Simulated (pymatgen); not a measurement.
# Site occupancy in a powder pattern: Ag for Cu in Cu₂S

Cu₂S in the cubic space group Fm3̄m, a = 5.553 Å (computed by DFT). Kinematic patterns for Cu Kα radiation (1.5418 Å), with 10 %, 30 % and 40 % of the Cu atoms replaced at random by Ag. Each pattern is scaled to its strongest line.

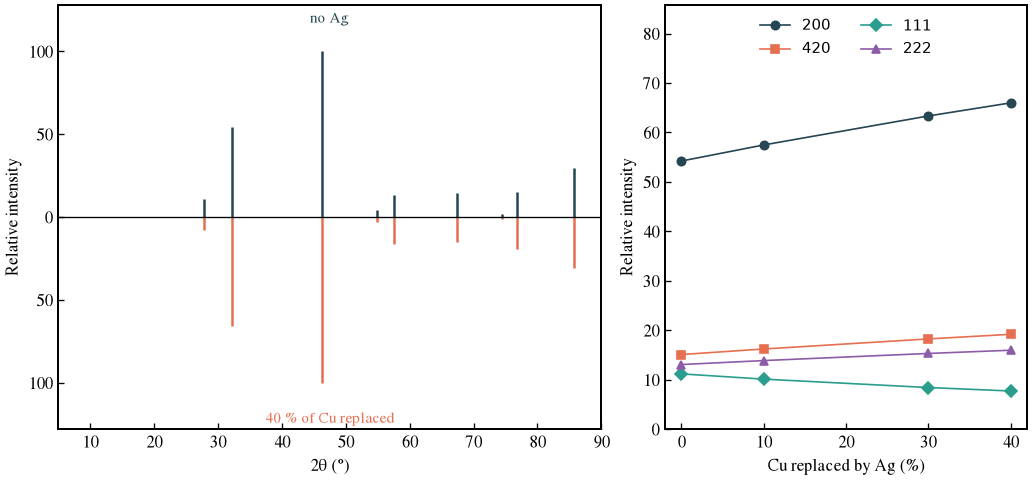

(200) at 32.24° changes most, from 54 % of the strongest line to 66 %. Ag has 47 electrons, Cu 29, so the site scatters X-rays more strongly, and lines in which it adds to or cancels the other atoms grow or fade. The cell was kept fixed, so the lines stay where they are; in a real solid solution the lattice constants would change too and shift them. The run says nothing on whether this crystal structure is the stable one.

What the underlying runs cost (pymatgen, X-ray powder pattern, Cu2S): 4 runs, 1.3 to 1.4 s each, on 1 thread of Arm Neoverse V2, shared host.
